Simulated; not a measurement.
Geometry relaxation of Li6Mg2Ag (part 1 of 3)

The run: geometry relaxation of Li6Mg2Ag (slab, 9 atoms in the cell). Method and program: DFT PBE, scalar-relativistic, plane waves, PAW, spin-polarised.

The structure derives from a Materials Project entry. The input holds or restrains some coordinates. Forces given for the steps count only the free coordinates. It belongs to a series of runs on one base structure; here: Ag at a top Mg site, atoms relaxed. Figures and captions count atoms from 1; the log counts them from 0 in places.

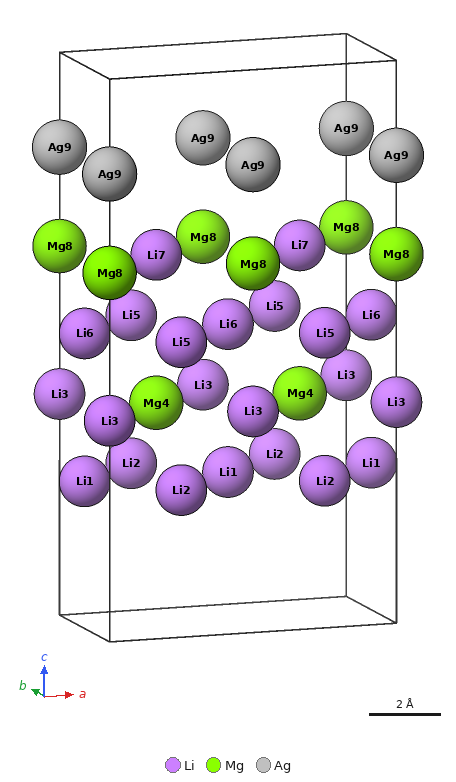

Fig. 1: The structure as given in the input (spheres-only view of the 2 × 1 repeat of the cell, with the vacuum cut short, seen slightly off an axis; atoms are numbered from 1 in the order of the input). An atom can appear more than once, as a periodic image.

The input:
```yaml
crystal:
  lattice:
    - [4.31586242, 0.0, 0.0]
    - [0.0, 4.31586242, 0.0]
    - [0.0, 0.0, 29.2773028567]
  atoms:
    - { symbol: Li, position: [0.0, 0.5, 0.3415615178] }
    - { symbol: Li, position: [0.5, 0.0, 0.3415615178] }
    - { symbol: Li, position: [0.0, 0.0, 0.4146249773] }
    - { symbol: Mg, position: [0.5, 0.5, 0.4146249773] }
    - { symbol: Li, position: [0.5, 0.0, 0.4876884286] }
    - { symbol: Li, position: [0.0, 0.5, 0.4876884286] }
    - { symbol: Li, position: [0.5, 0.5, 0.5607518881] }
    - { symbol: Mg, position: [0.0, 0.0, 0.5607518881] }
    - { symbol: Ag, position: [0.0, 0.0, 0.6584384822], spin: 1.0 }
basis:
  ecutwfc: 420.0
  fft_grid_basis: typed
kpoints:
  mp_grid: { grid: [6, 6, 1] }
hamiltonian:
  xc: pbe
scf:
  occupations: { method: gaussian, width: 0.1 }
output:
  forces: true
  eigenvalues: true
  populations: true
efield:
  axis: 3
  dipole_correction: true
  ramp_width: 0.04
magnetization:
  spin_polarized: true
relax:
  adjacent_minimum: "off"
  f_tol: 0.04
  max_steps: 40
  constraints: [{ sites: [0, 1, 2, 3] }]
```

Hardware: 1 thread of Arm Neoverse V1, 24 GiB of memory available, shared host.

Launch command:
```bash
dft run input.yaml --threads 1 --pin off --max-ram 2211MiB --backend cpu --events-out ev --progress --plain --runs-dir out
```

Output:
```
Engine: dft, aarch64-unknown-linux-gnu
Pseudopotentials: kind: paw
Pseudopotential: Li, paw, valence charge 3, recommended cutoff 420 eV (normal), Li.paw
Pseudopotential: Mg, paw, valence charge 10, recommended cutoff 420 eV (normal), Mg.paw
Pseudopotential: Ag, paw, valence charge 19, recommended cutoff 420 eV (normal), Ag.paw
Functional definition: PBE
  parameter kappa = 0.804
  parameter beta = 0.06672455060314922
  exchange = pbe_x(kappa = kappa, mu = beta*pi^2/3)
  correlation = pbe_c(beta = beta)
Crystal: 9 atoms, lattice volume = 545.339 Å³
Basis set: ecut = 420 eV, 10601 PW (Γ), exchange–correlation on 60×60×400 points (8 copies of the dense FFT grid, shifted against one another)
Bands: 38, of which v1, the nominal top of the filled ones, is band 29 counted from 1 (28 counted from 0)
Symmetry: 8 space group operations
k-points: 10 of 36
Non-local potential: Li, projectors of the file, l = 0: 3, l = 1: 2, l = 2: 1
Non-local potential: Mg, projectors of the file, l = 0: 3, l = 1: 2, l = 2: 1
Non-local potential: Ag, projectors of the file, l = 0: 3, l = 1: 2, l = 2: 2, l = 3: 1
PAW form: soft (Blöchl's): semilocal exchange-correlation on the pseudo side does not see the compensation charge
PAW one-centre angular grid: Li, 110 points (default); XC on 64 Gauss nodes
PAW one-centre angular grid: Mg, 110 points (default); XC on 64 Gauss nodes
PAW one-centre angular grid: Ag, 590 points (default); XC on 64 Gauss nodes
Initial density: superposition of atomic densities (neutral atoms: chi_scale 0, normalization atom)
Starting moments: Σ|m| = 1 μB on 1 of 9 sites
Initial wavefunctions: pseudopotential atomic-orbital guess
Functional: x = pbe(κ = 0.804, μ = 0.2195149727645171), c = pbe(β = 0.06672455060314922)
SCF iter   1: F=—  HF=-12665.702832 eV  |F-HF|=—  |Δ(HF+E_count)|=         —  Δρ=1.61e-2 (↑1.61e-2 ↓9.82e-3)  dr2=2.15e1  dr2_m=6.80e-1  M=0.066 μB ∫|m|=0.111 μB  β_m=0.30  ethr=3.10e-3  p=-0.000 e·Å  D=-3.10e-7 V/Å  ΔV_dip=0.00 eV  dr2_dipole=2.56e0  V_vac-E_F(+/−)=5.93/5.93 eV  ⟨swp⟩=12.2  Hψ=4482  notcnv=0
efield: sawtooth ramp at fractional position 0.9800 (placed from the atoms, in the widest stretch of the axis that holds none; the zero of the levels goes with the place), width 0.0400; the density the first Hamiltonian is built on has a dipole p = -0.000 e·Å; the dipole correction subtracts the counter field D = -3.10e-7 V/Å, which shifts the + side's vacuum level by +0.00 eV against the − side's; the planar-averaged density in the ramp window peaks in size at 8.6e-7 e/Å³
preconditioner: auto → LDOS  [metal: Δε(μ)=0.039 eV  Ē_g=4.293 eV  σ=0.100 eV  W_gap=0.21  n_scr=60 (ndim 8)  ℏωp=7.3 eV  f_vac=0.546  D(μ)=7.97/eV (n_scr^D=42)]
spin=Collinear: LDOS preconditioning applied to the charge; magnetization (m = ρ↑ − ρ↓) channel mixes plain (no charge-response kernel on spin).
SCF iter   2: F=—  HF=-12664.834894 eV  |F-HF|=—  |Δ(HF+E_count)|=   8.68e-1  Δρ=1.16e-2 (↑1.16e-2 ↓7.17e-3)  dr2=9.15e0  dr2_m=3.61e-1  M=0.113 μB ∫|m|=0.115 μB  β_m=0.30  ethr=3.10e-3  p=0.008 e·Å  D=2.81e-3 V/Å  ΔV_dip=-0.08 eV  dr2_dipole=7.73e-1  V_vac-E_F(+/−)=5.02/5.10 eV  ⟨swp⟩=1.7  Hψ=995  notcnv=0  defer=44  κ⁻¹=1.0e0(r=1)
SCF iter   3: F=—  HF=-12664.138241 eV  |F-HF|=—  |Δ(HF+E_count)|=   6.97e-1  Δρ=7.10e-3 (↑7.10e-3 ↓6.16e-3)  dr2=5.26e-1  dr2_m=1.95e-1  M=0.034 μB ∫|m|=0.055 μB  β_m=0.30  ethr=3.10e-3  p=-0.008 e·Å  D=-2.59e-3 V/Å  ΔV_dip=0.08 eV  dr2_dipole=1.03e-3  V_vac-E_F(+/−)=3.57/3.50 eV  ⟨swp⟩=3.1  Hψ=1222  notcnv=0  defer=44  κ⁻¹=7.4e-3(r=2)
SCF iter   4: F=—  HF=-12664.136555 eV  |F-HF|=—  |Δ(HF+E_count)|=   1.69e-3  Δρ=4.89e-3 (↑4.89e-3 ↓4.75e-3)  dr2=2.46e-1  dr2_m=1.03e-1  M=0.026 μB ∫|m|=0.045 μB  β_m=0.30  ethr=9.23e-4  p=-0.043 e·Å  D=-1.44e-2 V/Å  ΔV_dip=0.42 eV  dr2_dipole=1.05e-3  V_vac-E_F(+/−)=3.70/3.28 eV  ⟨swp⟩=1.6  Hψ=943  notcnv=0  defer=60  κ⁻¹=5.0e-3(r=3)
SCF iter   5: F=—  HF=-12664.160862 eV  |F-HF|=—  |Δ(HF+E_count)|=   2.43e-2  Δρ=3.47e-3 (↑3.47e-3 ↓3.37e-3)  dr2=7.86e-2  dr2_m=5.34e-2  M=0.022 μB ∫|m|=0.037 μB  β_m=0.30  ethr=4.31e-4  p=-0.079 e·Å  D=-2.62e-2 V/Å  ΔV_dip=0.77 eV  dr2_dipole=5.84e-3  V_vac-E_F(+/−)=3.84/3.07 eV  ⟨swp⟩=2.1  Hψ=844  notcnv=0  defer=60  κ⁻¹=3.0e-4(r=4)
SCF iter   6: F=—  HF=-12664.182113 eV  |F-HF|=—  |Δ(HF+E_count)|=   2.13e-2  Δρ=2.60e-3 (↑2.60e-3 ↓2.23e-3)  dr2=1.94e-2  dr2_m=2.79e-2  M=0.017 μB ∫|m|=0.031 μB  β_m=0.30  ethr=1.38e-4  p=-0.089 e·Å  D=-2.96e-2 V/Å  ΔV_dip=0.87 eV  dr2_dipole=1.36e-3  V_vac-E_F(+/−)=3.93/3.06 eV  ⟨swp⟩=2.0  Hψ=798  notcnv=0  defer=60  κ⁻¹=8.7e-5(r=5)
SCF iter   7: F=—  HF=-12664.186048 eV  |F-HF|=—  |Δ(HF+E_count)|=   3.93e-3  Δρ=1.76e-3 (↑1.76e-3 ↓1.69e-3)  dr2=1.61e-3  dr2_m=1.46e-2  M=0.014 μB ∫|m|=0.026 μB  β_m=0.33  ethr=3.41e-5  p=-0.099 e·Å  D=-3.28e-2 V/Å  ΔV_dip=0.96 eV  dr2_dipole=1.46e-4  V_vac-E_F(+/−)=3.99/3.04 eV  ⟨swp⟩=2.0  Hψ=899  notcnv=0  defer=61
Mixer restart at iter 7: flushing history
spin-set hold released at iteration 7 (site moments contracting): the magnetisation degrees of freedom join the quasi-Newton model from the next iteration; the mixer history was flushed
SCF iter   8: F=—  HF=-12664.188038 eV  |F-HF|=—  |Δ(HF+E_count)|=   1.99e-3  Δρ=1.20e-3 (↑1.20e-3 ↓1.19e-3)  dr2=9.44e-4  dr2_m=7.02e-3  M=0.012 μB ∫|m|=0.022 μB  β_m=0.65  ethr=2.83e-6  p=-0.099 e·Å  D=-3.29e-2 V/Å  ΔV_dip=0.96 eV  dr2_dipole=1.63e-4  V_vac-E_F(+/−)=4.00/3.03 eV  ⟨swp⟩=1.9  Hψ=755  notcnv=0  defer=61
density mixer auto → msr1: a metal under ldos (density of states about μ 0.99 of a free-electron gas's, 60 screened modes)
SCF iter   9: F=—  HF=-12664.190155 eV  |F-HF|=—  |Δ(HF+E_count)|=   2.12e-3  Δρ=7.95e-5 (↑7.85e-5 ↓7.95e-5)  dr2=2.79e-4  dr2_m=6.22e-7  M=0.007 μB ∫|m|=0.013 μB  β_m=0.57  ethr=1.66e-6  p=-0.097 e·Å  D=-3.23e-2 V/Å  ΔV_dip=0.95 eV  dr2_dipole=2.64e-6  V_vac-E_F(+/−)=3.97/3.03 eV  ⟨swp⟩=2.0  Hψ=917  notcnv=0  defer=61
SCF iter  10: F=—  HF=-12664.190132 eV  |F-HF|=—  |Δ(HF+E_count)|=   2.38e-5  Δρ=3.89e-5 (↑3.89e-5 ↓3.33e-5)  dr2=5.89e-5  dr2_m=1.79e-6  M=0.007 μB ∫|m|=0.012 μB  β_m=0.78  ethr=4.90e-7  p=-0.099 e·Å  D=-3.27e-2 V/Å  ΔV_dip=0.96 eV  dr2_dipole=8.93e-6  V_vac-E_F(+/−)=3.98/3.02 eV  ⟨swp⟩=2.0  Hψ=879  notcnv=0  defer=61
SCF iter  11: F=—  HF=-12664.190152 eV  |F-HF|=—  |Δ(HF+E_count)|=   2.02e-5  Δρ=2.33e-5 (↑2.11e-5 ↓2.33e-5)  dr2=2.10e-5  dr2_m=5.67e-8  M=0.007 μB ∫|m|=0.011 μB  β_m=0.71  ethr=7.02e-8  p=-0.099 e·Å  D=-3.28e-2 V/Å  ΔV_dip=0.96 eV  dr2_dipole=4.63e-6  V_vac-E_F(+/−)=3.98/3.02 eV  ⟨swp⟩=15.9  Hψ=3893  notcnv=0
SCF iter  12: F=—  HF=-12664.190154 eV  |F-HF|=—  |Δ(HF+E_count)|=   2.02e-6  Δρ=1.26e-5 (↑1.19e-5 ↓1.26e-5)  dr2=4.10e-6  dr2_m=2.73e-8  M=0.007 μB ∫|m|=0.010 μB  β_m=0.63  ethr=3.68e-8  p=-0.099 e·Å  D=-3.28e-2 V/Å  ΔV_dip=0.96 eV  dr2_dipole=6.46e-8  V_vac-E_F(+/−)=3.98/3.02 eV  ⟨swp⟩=8.2  Hψ=2822  notcnv=0
SCF iter  13: F=—  HF=-12664.190154 eV  |F-HF|=—  |Δ(HF+E_count)|=   3.13e-7  Δρ=2.92e-6 (↑2.92e-6 ↓2.89e-6)  dr2=1.67e-7  dr2_m=2.77e-8  M=0.006 μB ∫|m|=0.009 μB  β_m=0.81  ethr=7.19e-9  p=-0.099 e·Å  D=-3.28e-2 V/Å  ΔV_dip=0.96 eV  dr2_dipole=7.73e-9  V_vac-E_F(+/−)=3.98/3.02 eV  ⟨swp⟩=6.5  Hψ=2632  notcnv=0
SCF iter  14: F=-12664.190155 eV  HF=-12664.190155 eV  |F-HF|=9.02e-8  |Δ(HF+E_count)|=   4.74e-7  Δρ=1.61e-6 (↑1.60e-6 ↓1.61e-6)  dr2=7.35e-9  dr2_m=1.20e-8  M=0.006 μB ∫|m|=0.008 μB  ethr=2.94e-10  p=-0.099 e·Å  D=-3.28e-2 V/Å  ΔV_dip=0.96 eV  dr2_dipole=5.54e-10  V_vac-E_F(+/−)=3.98/3.02 eV  ⟨swp⟩=4.7  Hψ=1922  notcnv=0
WARN: the starting moments were not kept: the SCF closed with an absolute magnetisation of 7.7e-3 μB, where they sum to 1 μB in size (1 site). That is at most 0.1 of that sum. Measured as dr2_m measures the in/out step, that magnetisation stands 1.1e-6 eV from none, at or under the dr2_threshold of 4.0e-5 eV: it is no larger than a step whose dr2_m would equal this threshold. The system may hold no moment; this SCF shows only that its start led to no more than that. To try another start: raise the starting moments (crystal.atoms[].spin, magnetization.per_species, magnetization.initial_magnetization, or on a non-collinear deck that types none of these the spinor_matrix: blocks that start its atoms; where the total moment is fixed, keep their sum and leave initial_magnetization as it is; typed ones take the place of any that the run laid by itself, positive ones on a crystal's lanthanoids without a Hubbard term where scf.initial_density.shell_occupations: [] is typed) or, if the notice of its spin-set hold's release reads "site moments contracting" or "site moments show no strong build", lengthen the hold (scf.mixing.spin_hold: { on: { confirm: 4 } }). Each may lead to a state that holds a moment. A second SCF, from the converged charge density, with the starting moments and any scf.initial_density.shell_occupations laid on it anew, would have followed, and was not run: the deck does not ask for one (magnetization.retry_lost_moments is false, the default). To let it run, set magnetization.retry_lost_moments: true and run the deck again, where that key's refused combinations let it; where memory then withholds it, that run's warning says so.
SCF 1 converged in 14 iterations: F = -12664.190155 eV  dr2 = 7.35e-9
  greatest PAW one-centre occupation: 1.000 electrons in one spin orbital (limit 2), on the Ag atom at site 8 (counted from 0), in its partial waves of l = 0
relax step   1: F+E_penalty+E_count = -12664.19015476 eV  Δ(F+E_penalty+E_count) = +0.000e0 eV  max|allowed force component| = 6.730e-1 eV/Å  Δτ_max = 0.0000 Å  (14 SCF iters, dr2 threshold 4.00e-5 eV, accepted)
Initial density: handed on by an earlier stage of this run
Starting moments: Σ|m| = 1 μB on 1 of 9 sites; this step starts from the density that it was given
Initial wavefunctions: those handed on with the density
iter 1 solved again at ethr=6.46e-5 eV; its pass at ethr=3.10e-3 eV (dr2=3.68e-2 eV) is discarded
```

Time and hardware: the PBE relaxation behind this (9 atoms in its input) took 7.2 min (wall time) on one thread of Arm Neoverse V1. The machine was shared, and the program was a development build.
